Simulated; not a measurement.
# Field-gradient calculation of Al2O3

- system: Al2O3 (Pmn2₁, 10 atoms in the cell)
- method: DFT, r2SCAN, plane-wave PAW, default files, scalar-relativistic, frozen cores, no spin polarisation

It belongs to a series of runs on one base structure; here: functional r2SCAN at the relaxed positions. Figures and captions count atoms from 1; the log counts them from 0 in places.

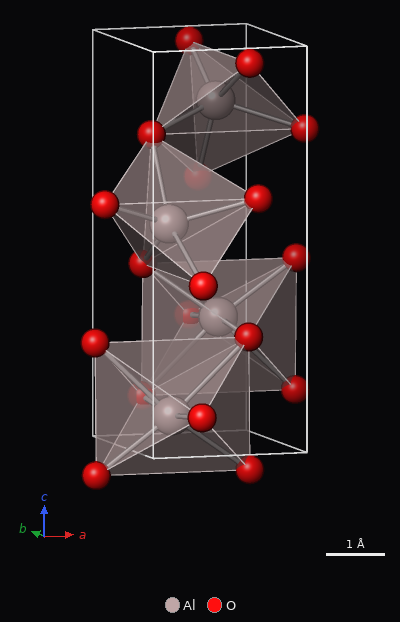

The input geometry (polyhedral view of the cell of the calculation, seen slightly off an axis; polyhedra are completed across the faces of the cell).

## Input file
```yaml
crystal:
  lattice:
    - [2.7895, 0.0, 0.0]
    - [0.0, 3.4009, 0.0]
    - [0.0, 0.0, 7.0762]
  atoms:
    - { symbol: Al, position: [0.7431737629, 0.8589815844, 0.8232046865] }
    - { symbol: Al, position: [0.7431297378, 0.8144002441, 0.2928108776] }
    - { symbol: Al, position: [0.2431738738, 0.3589852027, 0.5544747863] }
    - { symbol: Al, position: [0.2431293815, 0.3144074238, 0.0848504163] }
    - { symbol: O, position: [0.2431348661, 0.7924506357, 0.4322075961] }
    - { symbol: O, position: [0.2430905455, 0.8114149397, 0.1068690667] }
    - { symbol: O, position: [0.7431743534, 0.1510764201, 0.6198955929] }
    - { symbol: O, position: [0.243169704, 0.6510957635, 0.7577627618] }
    - { symbol: O, position: [0.7431315997, 0.2924769076, 0.945446643] }
    - { symbol: O, position: [-0.2569078246, 0.3114108784, 0.2707775728] }
kpoints:
  mp_grid: { grid: [11, 9, 5] }
scf:
  occupations: { method: fermi_dirac, width: 0.02 }
hamiltonian:
  xc: r2scan
  pseudopotentials: { kind: paw, frozen_core: stored }
output:
  forces: true
  stress: true
  populations: true
  efg: { quadrupole_moments_barn: { Al: 0.1466, O: -0.02558 } }
  write_density: true
  write_potential: true
  elf: true
  volumetric_format: npy
```

Run as:
```bash
dft run input.yaml --threads 4 --pin off --max-ram 8192MiB --backend cpu --events-out ev --progress --plain --runs-dir out
```

## The program's output
```
Warning: at least one further symmetry operation maps every atom of the structure, as the run holds it, onto an atom to within 2.71e-5 (fractional), and is not used: no operation is sought that the atoms, as the run holds them, miss by more than 2.00e-5, twice crystal.symmetry.tolerance (1.0e-5). The run uses 1 unitary operations. The run imposes no operation that its atoms and lattice do not hold. Figures that only the operations left out would make equal are not made equal, and some can differ by far more than the structure misses those operations by: interpolated phonon frequencies and what the tetrahedron methods give by atom among them (crystal.symmetry.tolerance lists what is known). If the more symmetric structure is meant (of a frozen-density pass: in the run whose state it reads), write the positions to more decimals or symmetrise them. If the atoms are displaced on purpose, the operation is rightly left out
Engine: dft, x86_64-unknown-linux-gnu
Pseudopotentials: kind: paw
Pseudopotential: Al, paw, valence charge 3, recommended cutoff 500 eV (meta_gga), Al.paw
Pseudopotential: O, paw, valence charge 6, recommended cutoff 500 eV (meta_gga), O.paw
Functional definition: r2SCAN
  parameter k0 = 0.174
  parameter k1 = 0.065
  parameter a1 = 4.9479
  exchange = r2scan_x(k0 = k0, k1 = k1, a1 = a1)
  correlation = r2scan_c
Crystal: 10 atoms, lattice volume = 67.131 Å³
Basis set: ecut = 500 eV, 1695 PW (Γ), exchange–correlation on 96×100×216 points (64 copies of the dense FFT grid, shifted against one another)
Bands: 34, of which v1, the nominal top of the filled ones, is band 24 counted from 1 (23 counted from 0)
Symmetry: 1 space group operations
Space group: P1 (ITA 1), of the structure as read, at distance tolerance 4.1e-5 Å
k-points: 248 of 495 (time reversal used)
Non-local potential: Al, projectors of the file, l = 0: 2, l = 1: 2, l = 2: 1
Non-local potential: O, projectors of the file, l = 0: 2, l = 1: 2, l = 2: 1
PAW form: soft (Blöchl's): semilocal exchange-correlation on the pseudo side does not see the compensation charge
PAW frozen core: Al, as the file was generated: the input asks for it (`frozen_core: stored`)
PAW frozen core: O, as the file was generated: the input asks for it (`frozen_core: stored`)
PAW one-centre angular grid: Al, 302 points (default); XC on 160 Gauss nodes
PAW one-centre angular grid: O, 302 points (default); XC on 160 Gauss nodes
Initial density: superposition of atomic densities (neutral atoms: chi_scale 0, normalization atom), corrected by the library's trained network
Initial wavefunctions: pseudopotential atomic-orbital guess
Functional: x = r2scan, c = r2scan; τ floored in thin density (d = 2e-4 eV/Å³)
SCF iter   1: F=—  HF=-5581.412033 eV  |F-HF|=—  |Δ(HF+E_count)|=         —  Δρ=9.32e-3  dr2=8.33e-2  dr2_τ=1.21e0  ethr=1.77e-3  ⟨swp⟩=8.9  Hψ=50752  notcnv=0  defer=25
preconditioner: auto → Resta (q_TF=auto, 2.580 Å⁻¹)  ε∞=3.3  [insulator: Δε(μ)=6.756 eV  Ē_g=20.785 eV  σ=0.020 eV  W_gap=1.00  n_scr=20 (ndim 8)  ℏωp=31.4 eV  f_vac=0.000  D(μ)=0.00/eV (n_scr^D=0)  ε∞_Penn≈3.3]
SCF iter   2: F=—  HF=-5582.084160 eV  |F-HF|=—  |Δ(HF+E_count)|=   6.72e-1  Δρ=6.97e-3  dr2=3.51e-2  dr2_τ=1.51e-3  ethr=1.74e-4  ⟨swp⟩=3.1  Hψ=18633  notcnv=0  defer=1381
SCF iter   3: F=—  HF=-5582.078867 eV  |F-HF|=—  |Δ(HF+E_count)|=   5.29e-3  Δρ=4.50e-3  dr2=8.64e-3  dr2_τ=1.71e-3  ethr=7.31e-5  ⟨swp⟩=3.1  Hψ=15083  notcnv=0  defer=1381
SCF iter   4: F=—  HF=-5582.076288 eV  |F-HF|=—  |Δ(HF+E_count)|=   2.58e-3  Δρ=8.93e-4  dr2=3.46e-4  dr2_τ=3.93e-5  ethr=1.80e-5  ⟨swp⟩=2.0  Hψ=13846  notcnv=0  defer=1381
SCF iter   5: F=—  HF=-5582.076274 eV  |F-HF|=—  |Δ(HF+E_count)|=   1.40e-5  Δρ=2.60e-4  dr2=4.51e-5  dr2_τ=2.53e-6  ethr=7.21e-7  ⟨swp⟩=2.0  Hψ=12684  notcnv=0  defer=1381
SCF iter   6: F=—  HF=-5582.076269 eV  |F-HF|=—  |Δ(HF+E_count)|=   4.42e-6  Δρ=1.04e-4  dr2=4.64e-6  dr2_τ=7.06e-7  ethr=9.40e-8  ⟨swp⟩=2.0  Hψ=13327  notcnv=0  defer=1381
SCF iter   7: F=—  HF=-5582.076269 eV  |F-HF|=—  |Δ(HF+E_count)|=   3.93e-7  Δρ=1.64e-5  dr2=1.10e-7  dr2_τ=1.40e-8  ethr=9.67e-9  ⟨swp⟩=2.0  Hψ=12160  notcnv=0  defer=1381
SCF iter   8: F=-5582.076269 eV  HF=-5582.076269 eV  |F-HF|=7.69e-9  |Δ(HF+E_count)|=   1.77e-8  Δρ=5.41e-6  dr2=1.24e-8  dr2_τ=1.97e-9  ethr=2.08e-10  ⟨swp⟩=17.2  Hψ=67061  notcnv=0
SCF 1 converged in 8 iterations: F = -5582.076269 eV  dr2 = 1.24e-8
  greatest PAW one-centre occupation: 0.886 electrons in one spin orbital (limit 2), on the O atom at site 7 (counted from 0), in its partial waves of l = 0
SCF converged after 8 iterations
Free energy (F): -5582.076269 eV
Harris-Foulkes:  -5582.076269 eV  (|F-HF|=7.69e-9)
Internal energy: -5582.076269 eV  (E = F + TS)
E sigma→0 (E₀):  -5582.076269 eV
Fermi energy:    15.943898 eV
--- Per-component energies (eV) ---
  E_band       = 174.283164
  E_kinetic    = 1253.843676
  E_local      = -1755.667187  (includes V_loc(G=0)·N_el)
  E_nonlocal   = 333.234743
  E_hartree    = 674.095928
  E_xc         = -616.121633
  E_vxc        = -797.708277  (∫ρ·V_xc dr)
  E_paw        = -2868.910817  (= ΣΔE_a)
  E_vpaw       = -254.624179  (= ΣTr[D̂ρ^β])
  E_aug_tail   = 0.006732  (compensation charges beyond the density's cutoff)
  E_vtau       = 47.007503  (kinetic-family band-sum trace: ∫τ·v_τ [+ j·A + Jᵃ·Aᵃ] dr)
  E_ewald      = -2602.557711
  E_smearing   = -0.000000  (= −TS)
  E_closure    = 0.000000  (closes the sum)
  Σ components = -5582.076269   (vs F -5582.076269, Δ=0.00e0)
--- Forces (eV/Å), atoms counted from 1 ---
  atom   1  Al    -0.00045340    -0.00859530    -0.30490084
  atom   2  Al     0.00020518    -0.01361848     0.07366891
  atom   3  Al     0.00011220    -0.00820253     0.30395276
  atom   4  Al     0.00001342    -0.01437656    -0.07363151
  atom   5  O     -0.00024662    -0.17476030    -0.19193131
  atom   6  O      0.00047394    -0.01831963     0.17825773
  atom   7  O     -0.00063918     0.21586345    -0.01485749
  atom   8  O      0.00010595     0.21590443     0.01509283
  atom   9  O     -0.00005682    -0.17491901     0.19208686
  atom  10  O      0.00044823    -0.01907109    -0.17777406
  max |Σ_I F_I| component: 9.50e-5 eV/Å
--- Stress (GPa, compression-positive) ---
      109.573816      -0.005649      -0.001166
       -0.005649      99.674607       0.003684
       -0.001166       0.003684     111.343090
  P = ⅓ Tr σ = 106.8638 GPa (1068.638 kbar)
--- PAW observables at the nuclei: V_zz in 10²¹ V/m², potentials from the cell's mean, atoms counted from 1 ---
  atom   1  Al V_zz =    +4.862262   η = 0.4751   by run symmetry: allowed   C_q = +17.2356 MHz
            electrostatic potential = -1237.548268 V   contact ρ = none
  atom   2  Al V_zz =    +2.869722   η = 0.2660   by run symmetry: allowed   C_q = +10.1725 MHz
            electrostatic potential = -1236.434844 V   contact ρ = none
  atom   3  Al V_zz =    +4.861518   η = 0.4754   by run symmetry: allowed   C_q = +17.2330 MHz
            electrostatic potential = -1237.548909 V   contact ρ = none
  atom   4  Al V_zz =    +2.869205   η = 0.2662   by run symmetry: allowed   C_q = +10.1707 MHz
            electrostatic potential = -1236.434920 V   contact ρ = none
  atom   5  O  V_zz =    -6.057329   η = 0.3279   by run symmetry: allowed   C_q = +3.7466 MHz
            electrostatic potential = -630.354885 V   contact ρ = none
  atom   6  O  V_zz =    -2.782705   η = 0.3125   by run symmetry: allowed   C_q = +1.7212 MHz
            electrostatic potential = -629.047192 V   contact ρ = none
  atom   7  O  V_zz =    -6.479570   η = 0.6874   by run symmetry: allowed   C_q = +4.0078 MHz
            electrostatic potential = -631.643469 V   contact ρ = none
  atom   8  O  V_zz =    -6.480621   η = 0.6873   by run symmetry: allowed   C_q = +4.0084 MHz
            electrostatic potential = -631.643506 V   contact ρ = none
  atom   9  O  V_zz =    -6.057688   η = 0.3278   by run symmetry: allowed   C_q = +3.7468 MHz
            electrostatic potential = -630.354769 V   contact ρ = none
  atom  10  O  V_zz =    -2.784121   η = 0.3119   by run symmetry: allowed   C_q = +1.7220 MHz
            electrostatic potential = -629.047397 V   contact ρ = none
--- Band table (eV; the first three rows and the last of 248) ---
  k-point 0: bands = ["-11.6998", "-9.2989", "-9.1626", "-7.6660", "-6.6863", "-5.7903", "3.0502", "5.1603", "5.2149", "5.4974", "6.0943", "6.0946", "7.5676", "7.6309", "7.6759", "7.7128", "8.7291", "9.1090", "9.4821", "9.6324", "9.7652", "10.3483", "12.1627", "12.5835", "19.2983", "19.5571", "21.1847", "22.4088", "22.7961", "24.2714", "26.5770", "26.5814", "27.2213", "27.6212"]
  k-point 1: bands = ["-11.6723", "-9.7198", "-8.6618", "-7.6658", "-6.8055", "-5.7859", "3.0410", "4.8323", "5.1970", "5.8063", "6.1224", "6.4711", "6.9354", "7.2897", "8.0804", "8.3566", "8.4975", "9.3011", "9.3205", "9.4298", "9.8542", "10.3484", "12.1375", "12.3818", "19.4540", "19.6397", "21.0947", "21.7295", "23.6485", "24.4355", "26.3651", "26.8707", "27.1601", "27.3679"]
  k-point 2: bands = ["-11.6231", "-10.0113", "-8.1776", "-7.6698", "-7.0603", "-5.7808", "3.0246", "4.6312", "5.2233", "5.7503", "6.1755", "6.7944", "7.0605", "7.4246", "7.8483", "8.5153", "8.5959", "8.9613", "9.0055", "9.8891", "9.9336", "10.3487", "11.8141", "12.2384", "19.6672", "19.9021", "20.9288", "21.1313", "24.5528", "24.9644", "25.9584", "26.3809", "27.1839", "27.5659"]
  k-point 247: bands = ["-9.6166", "-9.0390", "-8.0360", "-7.7548", "-6.8336", "-6.6338", "3.6594", "3.8134", "4.1670", "4.5763", "5.3565", "5.7087", "6.0570", "6.5252", "7.2763", "7.4098", "7.9634", "8.1674", "9.0771", "9.3698", "10.0076", "10.3839", "11.2016", "11.4116", "20.5937", "20.8717", "21.5186", "21.8530", "24.2650", "24.4213", "25.0423", "25.4680", "26.7144", "27.4356"]
--- Löwdin populations: 10 sites ---
  site symbol       q [e]
     0     Al      1.5234
     1     Al      1.5861
     2     Al      1.5234
     3     Al      1.5861
     4      O      6.8772
     5      O      6.8592
     6      O      6.9213
     7      O      6.9213
     8      O      6.8772
     9      O      6.8592
  spilling = 0.009695 (of n_electrons = 48.000000)
```

## File populations.tsv
```
# site	symbol	l	j	q
# orbitals = lowdin
# n_electrons = 48.000000
# spilling = 0.009695
0	Al	0_3S	-	0.393077
0	Al	1_3P	-	1.130359
1	Al	0_3S	-	0.384544
1	Al	1_3P	-	1.201574
2	Al	0_3S	-	0.393084
2	Al	1_3P	-	1.130343
3	Al	0_3S	-	0.384542
3	Al	1_3P	-	1.201582
4	O	0_2S	-	1.582855
4	O	1_2P	-	5.294371
5	O	0_2S	-	1.582972
5	O	1_2P	-	5.276260
6	O	0_2S	-	1.576402
6	O	1_2P	-	5.344909
7	O	0_2S	-	1.576390
7	O	1_2P	-	5.344934
8	O	0_2S	-	1.582856
8	O	1_2P	-	5.294363
9	O	0_2S	-	1.582966
9	O	1_2P	-	5.276272
```

## File rho_z.tsv
```
# z_ang	rho[e/angstrom^3]
# format = dft-planar-average/11
# lattice	2.789500000	0.000000000	0.000000000
# lattice	0.000000000	3.400900000	0.000000000
# lattice	0.000000000	0.000000000	7.076200000
# sites	10
# site	13	2.073083212	2.921310470	5.825161003
# site	13	2.072960404	2.769693790	2.071988332
# site	13	0.678333521	1.220872776	3.923574483
# site	13	0.678209410	1.069268208	0.600418516
# site	8	0.678224709	2.695045367	3.058387392
# site	8	0.678101077	2.759541068	0.756226890
# site	8	2.073084859	0.513795797	4.386505194
# site	8	0.678321889	2.214311582	5.362080855
# site	8	2.072965597	0.994684715	6.690169535
# site	8	-0.716644377	1.059077256	1.916076261
0.000000	6.630664e-1
0.131041	5.874632e-1
0.262081	5.903170e-1
0.393122	6.705222e-1
0.524163	7.798078e-1
0.655204	8.623544e-1
0.786244	8.858252e-1
0.917285	8.444147e-1
1.048326	7.533379e-1
1.179367	6.548382e-1
1.310407	6.018264e-1
1.441448	6.259873e-1
1.572489	7.125210e-1
1.703530	8.127847e-1
1.834570	8.770079e-1
1.965611	8.793815e-1
2.096652	8.179239e-1
2.227693	7.133188e-1
2.358733	6.145794e-1
2.489774	5.778546e-1
2.620815	6.263264e-1
2.751856	7.275311e-1
2.882896	8.224403e-1
3.013937	8.668678e-1
3.144978	8.454446e-1
3.276019	7.573577e-1
3.407059	6.229290e-1
3.538100	4.943484e-1
3.669141	4.235940e-1
3.800181	4.306633e-1
3.931222	5.137494e-1
4.062263	6.494093e-1
4.193304	7.866746e-1
4.324344	8.766680e-1
4.455385	8.972948e-1
4.586426	8.552581e-1
4.717467	7.824520e-1
4.848507	7.358047e-1
4.979548	7.575849e-1
5.110589	8.275296e-1
5.241630	8.870772e-1
5.372670	8.932535e-1
5.503711	8.296727e-1
5.634752	7.063863e-1
5.765793	5.632936e-1
5.896833	4.548982e-1
6.027874	4.169284e-1
6.158915	4.577724e-1
6.289956	5.682586e-1
6.420996	7.076877e-1
6.552037	8.183842e-1
6.683078	8.665563e-1
6.814119	8.473432e-1
6.945159	7.687488e-1
```

## File v_z.tsv
```
# z_ang	v_es[eV]	v_tot[eV]
# format = dft-planar-average/11
# xc	r2scan
# density_cutoff_ev	2000
# datasets	Al=:simpson_from_first_knot:soft	O=:simpson_from_first_knot:soft
# lattice	2.789500000	0.000000000	0.000000000
# lattice	0.000000000	3.400900000	0.000000000
# lattice	0.000000000	0.000000000	7.076200000
# sites	10
# site	13	2.073083212	2.921310470	5.825161003
# site	13	2.072960404	2.769693790	2.071988332
# site	13	0.678333521	1.220872776	3.923574483
# site	13	0.678209410	1.069268208	0.600418516
# site	8	0.678224709	2.695045367	3.058387392
# site	8	0.678101077	2.759541068	0.756226890
# site	8	2.073084859	0.513795797	4.386505194
# site	8	0.678321889	2.214311582	5.362080855
# site	8	2.072965597	0.994684715	6.690169535
# site	8	-0.716644377	1.059077256	1.916076261
0.000000	5.797234e0	-7.268706e0
0.131041	5.969366e0	-7.259394e0
0.262081	5.586277e0	-7.911300e0
0.393122	4.557300e0	-9.160590e0
0.524163	3.213369e0	-1.057599e1
0.655204	2.198409e0	-1.154615e1
0.786244	1.679952e0	-1.203100e1
0.917285	1.786726e0	-1.183537e1
1.048326	2.397582e0	-1.110080e1
1.179367	3.282567e0	-1.019005e1
1.310407	3.744128e0	-9.730782e0
1.441448	3.542921e0	-9.931213e0
1.572489	2.748085e0	-1.072995e1
1.703530	1.969127e0	-1.159671e1
1.834570	1.653440e0	-1.203629e1
1.965611	1.922566e0	-1.180502e1
2.096652	2.764255e0	-1.101442e1
2.227693	4.018695e0	-9.745013e0
2.358733	5.264529e0	-8.336474e0
2.489774	5.885777e0	-7.436974e0
2.620815	5.929393e0	-7.198690e0
2.751856	5.520234e0	-7.399597e0
2.882896	5.160821e0	-7.510511e0
3.013937	4.890524e0	-7.729107e0
3.144978	4.713627e0	-7.794956e0
3.276019	4.913998e0	-7.499236e0
3.407059	5.672278e0	-6.680456e0
3.538100	6.898910e0	-5.462378e0
3.669141	8.214371e0	-4.231851e0
3.800181	8.252626e0	-4.264202e0
3.931222	7.149736e0	-5.461424e0
4.062263	6.049740e0	-6.809386e0
4.193304	5.135926e0	-7.942010e0
4.324344	4.761142e0	-8.277440e0
4.455385	5.168204e0	-7.932438e0
4.586426	6.431218e0	-6.940359e0
4.717467	7.710300e0	-5.937568e0
4.848507	8.157062e0	-5.574254e0
4.979548	7.983647e0	-5.718928e0
5.110589	7.008082e0	-6.487858e0
5.241630	5.582833e0	-7.606915e0
5.372670	4.816912e0	-8.216270e0
5.503711	4.905610e0	-8.173146e0
5.634752	5.653971e0	-7.321430e0
5.765793	6.697992e0	-5.988426e0
5.896833	7.869372e0	-4.676442e0
6.027874	8.438290e0	-4.037282e0
6.158915	7.469964e0	-4.924553e0
6.289956	6.100015e0	-6.240785e0
6.420996	5.148354e0	-7.242177e0
6.552037	4.728077e0	-7.731985e0
6.683078	4.794752e0	-7.795090e0
6.814119	5.052872e0	-7.585242e0
6.945159	5.354345e0	-7.450237e0
```

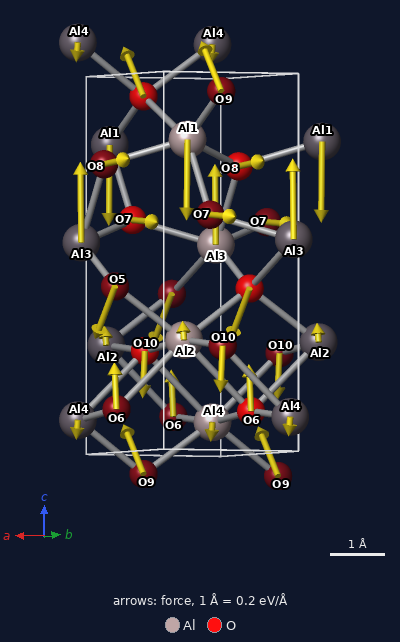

Forces on the atoms as yellow arrows (ball-and-stick view of the cell of the calculation, seen at an oblique angle; neighbours outside the cell are drawn fainter; atoms are numbered from 1 in the order of the input). The largest act on Al1, Al3 (0.31 eV/Å); O5, O9 (0.26 eV/Å); O7, O8 (0.22 eV/Å); O6, O10 (0.18 eV/Å). The geometry is not a stationary point of this energy.

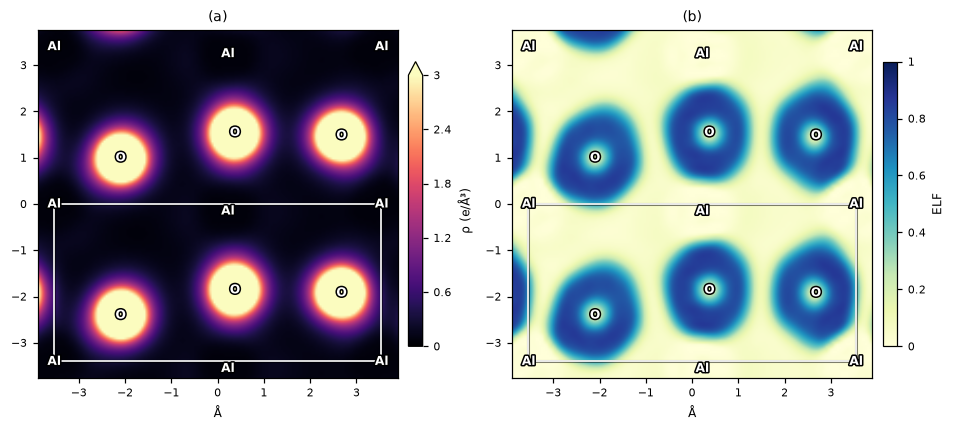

(a) valence charge density (pseudo); (b) ELF on the (100) plane of the conventional cell. The plane passes through Al and O nuclei. Al–O (1.71 Å): ρ is about 0.86 e/Å³ halfway; the ELF is about 0.85 at the midpoint. Al–O (1.75 Å): ρ at the midpoint is about 0.78 e/Å³; the ELF is about 0.80 at the midpoint. Away from the nuclei the density in this plane falls to 0.06 e/Å³ at its lowest. In a PAW calculation such maps are meaningful between the atoms, not at the nuclei.

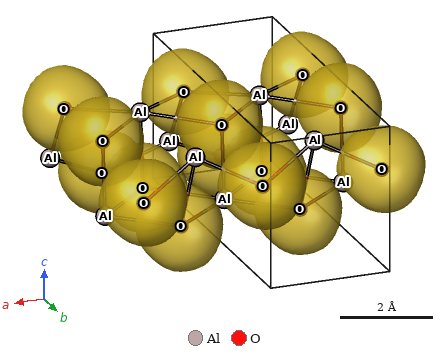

Isosurface of the valence electron density at 0.5 e/Å³ (yellow), seen at an oblique angle. Sticks mark near contacts. The outline is the cell set on symmetry axes. At this value the density breaks into separate islands; it holds about 75 % of the electrons treated as valence. On the grid the lowest density along these lines, outside the cores, is 0.79 e/Å³ (Al–O, 1.63 Å), 0.68 e/Å³ (Al–O, 1.70 Å) and 0.6 e/Å³ (Al–O, 1.75 Å).

## Key numbers

```json
{"quantity": "outcome", "value": "converged"}
{"quantity": "space group (tolerance 0.01 Å)", "value": "Pmn2₁ (31)"}
{"quantity": "electrons treated", "value": "48"}
{"quantity": "free energy", "value": "−5582.0763 eV"}
{"quantity": "Fermi energy", "value": "15.944 eV"}
{"quantity": "gap on the k-point mesh", "value": "6.71 eV"}
{"quantity": "pressure", "value": "106.86 GPa"}
{"quantity": "field gradient V_zz (10²¹ V/m²)", "value": "Al 4.86, Al 2.87, Al 4.86, Al 2.87, O −6.06, O −2.78, O −6.48, O −6.48 (the first 8 of 10 sites)"}
{"quantity": "largest force (length of the vector), held atoms and coordinates included", "value": "0.305 eV/Å"}
{"quantity": "hardware", "value": "4 threads of Intel Xeon @ 2.50GHz (Skylake/Cascade Lake), 64 GiB of memory available, shared host"}
{"quantity": "wall time", "value": "37 s (CPU time 2.3 min)"}
{"quantity": "peak memory", "value": "0.94 GiB"}
```

## Notes

The source structure is a doubtful database entry. The cell is under a pressure of 107 GPa at this level, so it is not at its equilibrium volume.
